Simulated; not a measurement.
# AlNH (quartet): inputs that go wrong at distance N2–H3 = 2.249 Å

2 inputs are run for AlNH (quartet) as typed; the log has to tell whether the result can be used and what must change.

Computed with an electronic-structure code, Gaussian basis. Level: the settings change from run to run.

20 further runs of the same task are left out: 6 for a known fault of the program, 12 that didn't finish, 2 set aside as unsound or not needed.

## 1. The system

The geometry derives from a PBE0/def2-TZVP stationary point (not a proven minimum). One bond is set to the value named and the two fragments are kept rigid.

3 atoms, charge 0, spin multiplicity 4.

Atoms are counted from 1 here; the program's logs count them from 0.

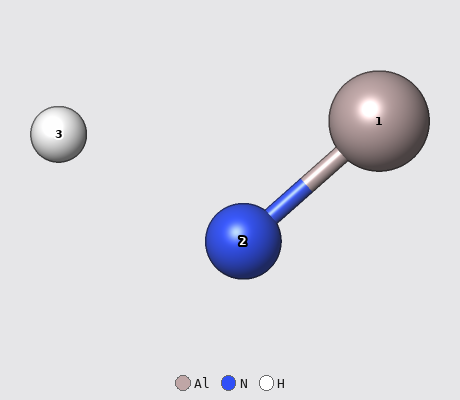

The geometry (aluminium light grey, nitrogen blue, hydrogen white); atoms are numbered from 1 in the order of the file.

## 2. Try 1

Input file in.yaml:

```yaml
crystal:
  periodic: [false, false, false]
  atoms:
    - {symbol: Al, position_ang: [0.000000, -0.004917, 0.701378]}
    - {symbol: N, position_ang: [0.000000, 0.147844, -1.201471]}
    - {symbol: H, position_ang: [0.000000, -1.922851, -2.079096]}
basis:
  gaussian: {orbitals: 6-31G}
magnetization: {spin_polarized: false, initial_magnetization: 3}
correlation: {method: sc_nevpt2, electrons: outside_noble_gas, active_space: {window: {electrons: 3, orbitals: 4}}}
output: {forces: true}
```

Started as:

```sh
> dft run in.yaml --threads 1 --pin off --events-out ev --progress --plain --max-ram 2393MiB
```

Output:

```text
Functional definition: HF
  name "HF"
  cite "Fock, Z. Phys. 61, 126 (1930) doi:10.1007/BF01340294"
  parent pbe
  exchange = exact_x
  correlation = 0
302 factors; integrals over basis functions are off by at most 2.0e-4 eV
mean field evaluation 1: about -8070.8550 eV, gradient 1.8e1 eV
mean field evaluation 2: about -8070.8907 eV, gradient 1.8e1 eV
mean field evaluation 4: about -8073.2949 eV, gradient 4.1e0 eV
mean field evaluation 8: about -8074.1816 eV, gradient 9.5e-1 eV
mean field evaluation 16: about -8074.1439 eV, gradient 7.2e-1 eV
mean field evaluation 32: about -8065.4334 eV, gradient 2.4e1 eV
mean field evaluation 64: about -8069.5434 eV, gradient 9.7e-3 eV
mean field evaluation 96: about -8074.2873 eV, gradient 9.7e-1 eV
mean field evaluation 128: about -8064.8759 eV, gradient 2.6e1 eV
mean field evaluation 160: about -8073.9949 eV, gradient 6.5e-4 eV
mean field evaluation 192: about -8073.9938 eV, gradient 2.8e-1 eV
mean field evaluation 224: about -8074.1215 eV, gradient 2.5e-3 eV
mean field evaluation 256: about -8074.5651 eV, gradient 1.9e-1 eV
mean field -8074.57033246 eV, -296.7349865775 hartree, gradient 1.5e-6 eV, S^2 3.750000; 17 other end points of the search recorded, 0 dependent functions left out
reference -8074.57033246 eV, -296.7349865775 hartree; 12, 9 occupied and 12, 15 virtual orbitals, 302 factors
state -8074.57033246 eV, -296.7349865775 hartree
state -8074.57033246 eV, -296.7349865775 hartree; corrected -8076.73283631 eV, -296.8144571283 hartree
WARN: 1 active orbitals are nearly empty or full. The corrections depend on them more than the energy does, and are more stable in an active space without them
the calculation of the forces begins
Error: an active orbital is full or empty, and SC-NEVPT2 has no forces then: leave it out of the active space
```

It took 0.75 s on 1 thread of Arm Neoverse V2, shared host.

Diagnosis: The run stopped with an error. It says: «an active orbital is full or empty, and SC-NEVPT2 has no forces then: leave it out of the active space». Cure: drop the forces, or choose an active space whose orbitals are all partly filled.

## 3. Try 2

Input file in.yaml:

```yaml
crystal:
  periodic: [false, false, false]
  atoms:
    - {symbol: Al, position_ang: [0.000000, -0.004917, 0.701378]}
    - {symbol: N, position_ang: [0.000000, 0.147844, -1.201471]}
    - {symbol: H, position_ang: [0.000000, -1.922851, -2.079096]}
basis:
  gaussian: {orbitals: aug-cc-pVTZ}
magnetization: {spin_polarized: false, initial_magnetization: 3}
correlation: {method: ccsdtq, electrons: all}
scf: {lower_state_search: light}
output: {forces: true}
```

The command is unchanged.

Output:

```text
Functional definition: HF
  name "HF"
  cite "Fock, Z. Phys. 61, 126 (1930) doi:10.1007/BF01340294"
  parent pbe
  exchange = exact_x
  correlation = 0
1420 factors; integrals over basis functions are off by at most 2.2e-7 eV
mean field evaluation 1: about -8072.4408 eV, gradient 2.2e1 eV
mean field evaluation 2: about -8072.4439 eV, gradient 2.2e1 eV
mean field evaluation 4: about -8074.8719 eV, gradient 5.6e0 eV
mean field evaluation 8: about -8075.9489 eV, gradient 1.2e0 eV
mean field evaluation 16: about -8076.3873 eV, gradient 9.1e-1 eV
mean field evaluation 32: about -8075.9464 eV, gradient 1.1e0 eV
mean field evaluation 64: about -8074.6773 eV, gradient 5.7e0 eV
mean field evaluation 96: about -8075.7780 eV, gradient 2.8e-6 eV
mean field evaluation 128: about -8076.3394 eV, gradient 8.6e-1 eV
mean field evaluation 160: about -8075.3067 eV, gradient 7.5e0 eV
mean field evaluation 192: about -8075.7780 eV, gradient 4.4e-6 eV
mean field evaluation 224: about -8075.7317 eV, gradient 1.9e0 eV
mean field evaluation 256: about -8075.8914 eV, gradient 9.3e-2 eV
mean field evaluation 288: about -8067.4612 eV, gradient 7.2e0 eV
mean field evaluation 320: about -8076.3852 eV, gradient 9.3e-1 eV
mean field evaluation 352: about -8073.7173 eV, gradient 1.8e1 eV
mean field evaluation 384: about -8071.3244 eV, gradient 8.8e-2 eV
mean field evaluation 416: about -8072.1881 eV, gradient 4.9e-4 eV
mean field evaluation 448: about -8056.8818 eV, gradient 5.7e1 eV
mean field evaluation 480: about -8076.4145 eV, gradient 3.4e-2 eV
mean field evaluation 512: about -8075.7780 eV, gradient 6.2e-4 eV
mean field evaluation 544: about -8071.3244 eV, gradient 4.8e-2 eV
mean field evaluation 576: about -8076.1885 eV, gradient 3.3e0 eV
mean field evaluation 608: about -8071.3856 eV, gradient 7.0e-1 eV
mean field evaluation 640: about -8072.0400 eV, gradient 7.2e0 eV
mean field -8076.41473979 eV, -296.8027672969 hartree, gradient 2.1e-6 eV, S^2 3.750000; 15 other end points of the search recorded, 0 dependent functions left out
mean field evaluation 672: about -8076.6190 eV, gradient 7.3e-3 eV
mean field evaluation 704: about -8075.9496 eV, gradient 4.4e0 eV
mean field evaluation 736: about -8076.0579 eV, gradient 6.7e-1 eV
determinant -8076.41473979 eV, -296.8027672969 hartree, with singles and doubles -8084.56555164 eV, -297.1023041073 hartree
determinant -8075.88920934 eV, -296.7834544090 hartree, with singles and doubles -8084.46983862 eV, -297.0987867187 hartree
determinant -8075.77801102 eV, -296.7793679462 hartree, with singles and doubles -8084.28671522 eV, -297.0920570581 hartree
```

It took 99 s on 1 thread of Arm Neoverse V2, shared host.

**Diagnosis.** The run was cut at its time limit. The job is too large for the time given. Cure: a smaller basis or space, or a lower level; a longer limit helps only where the log shows it near its end.

## 4. Summary

```
try                       level                  ended                                                                                                   cause    time
  1           NEVPT2(3,4)/6-31G    stopped by an error  an active orbital is full or empty, and SC-NEVPT2 has no forces then: leave it out of the active space  0.75 s
  2  CCSDTQ on ROHF/aug-cc-pVTZ  cut at its time limit                                                                 the job is too large for the time given    99 s
```

1 stopped by an error, 1 cut at its time limit.
